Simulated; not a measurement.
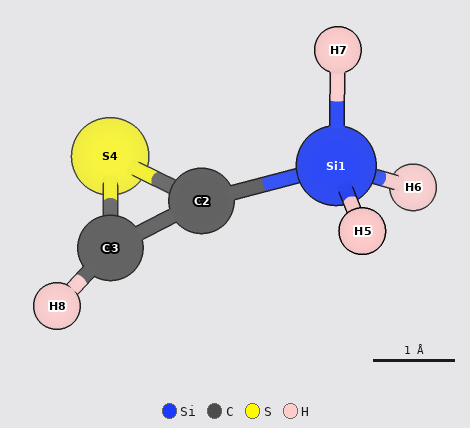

*The structure (ball-and-stick view, seen at a tilt; atoms are numbered from 1 in the order of the input).*

**Single-point calculation of C$_{2}$H$_{4}$SSi**

- system: C$_{2}$H$_{4}$SSi
- method: RHF-CCSD(T), frozen core/def2-TZVPP

The geometry comes from this level: PBE0-D4/def2-TZVP.

**Input**
```yaml
crystal:
  periodic: [false, false, false]
  atoms:
    - {symbol: Si, position_ang: [0.040183, 1.231888, -0.384234]}
    - {symbol: C, position_ang: [0.032466, -0.501050, 0.211941]}
    - {symbol: C, position_ang: [-0.278560, -1.741428, 0.290286]}
    - {symbol: S, position_ang: [0.931706, -1.471471, 1.576161]}
    - {symbol: H, position_ang: [-0.914357, 1.351286, -1.514418]}
    - {symbol: H, position_ang: [-0.362190, 2.117886, 0.734879]}
    - {symbol: H, position_ang: [1.414770, 1.573893, -0.823389]}
    - {symbol: H, position_ang: [-0.864021, -2.561006, -0.091226]}
basis:
  gaussian: {orbitals: def2-TZVPP}
correlation: {method: ccsd_t}
```

Run as:
```bash
dft run in.yaml --threads 2 --pin off --events-out ev --progress --plain --max-ram 4352MiB
```

**Log**
```
Functional definition: HF
  name "HF"
  cite "Fock, Z. Phys. 61, 126 (1930) doi:10.1007/BF01340294"
  parent pbe
  exchange = exact_x
  correlation = 0
1172 factors; integrals over basis functions are off by at most 1.0e-3 eV
mean field evaluation 1: about -20800.4117 eV, gradient 2.2e1 eV
mean field evaluation 2: about -20800.7108 eV, gradient 2.2e1 eV
mean field evaluation 4: about -20802.5840 eV, gradient 3.7e0 eV
mean field evaluation 8: about -20802.6247 eV, gradient 2.7e-1 eV
mean field evaluation 16: about -20800.4112 eV, gradient 2.2e1 eV
mean field evaluation 32: about -20790.3883 eV, gradient 3.8e1 eV
mean field -20802.62517895 eV, -764.4823748007 hartree, gradient 8.0e-6 eV, S^2 0.000000; 1 other end points of the search recorded, 0 dependent functions left out; unrestricted orbitals would lower it
12 core orbitals not correlated: weight in the atoms' cores, before any rotation towards them, 1.000 or more for the frozen orbitals, at most 0.000 for the correlated occupied ones
reference -20802.62517895 eV, -764.4823748007 hartree; 11, 11 occupied and 179, 179 virtual orbitals, 1172 factors
second order -16.54846309 eV of doubles, -0.00000000 eV of singles
cycle   1  -16.92801642 eV  change   -3.8e-1 eV  update   1.1e-1
cycle   2  -17.48707080 eV  change   -5.6e-1 eV  update   3.4e-2
cycle   3  -17.60082979 eV  change   -1.1e-1 eV  update   1.6e-2
cycle   4  -17.59596315 eV  change    4.9e-3 eV  update   4.4e-3
cycle   5  -17.59730144 eV  change   -1.3e-3 eV  update   2.0e-3
cycle   6  -17.59776048 eV  change   -4.6e-4 eV  update   5.3e-4
cycle   7  -17.59761941 eV  change    1.4e-4 eV  update   2.6e-4
cycle   8  -17.59766551 eV  change   -4.6e-5 eV  update   1.2e-4
cycle   9  -17.59768396 eV  change   -1.8e-5 eV  update   6.8e-5
cycle  10  -17.59764692 eV  change    3.7e-5 eV  update   3.7e-5
cycle  11  -17.59764998 eV  change   -3.1e-6 eV  update   1.8e-5
```

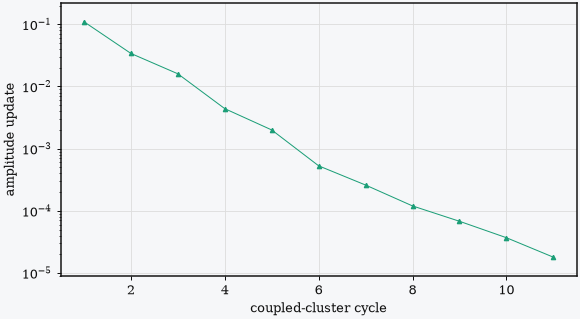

*Convergence of the coupled-cluster equations: amplitude update against the coupled-cluster cycle.*

The residual falls at every step.

```
perturbative correction -0.91727909 eV, -0.0337093848 hartree
Total energy: -20821.14010802 eV, -765.1627858940 hartree
```

**Results in brief**

| quantity | value |
| --- | --- |
| outcome | converged |
| total energy | −20821.1401 eV |
| mean-field energy | −20802.6252 eV |
| CCSD correlation | −17.5976 eV |
| (T) correction | −0.9173 eV |
| T1 diagnostic | 0.013 |
| SCF solution under orbital rotations | stable within restricted orbitals |
| hardware | 2 threads of Arm Neoverse V2, 23 GiB of memory available, shared host |
| wall time | 20 s (CPU time 38 s) |
| peak memory | 1.6 GiB |
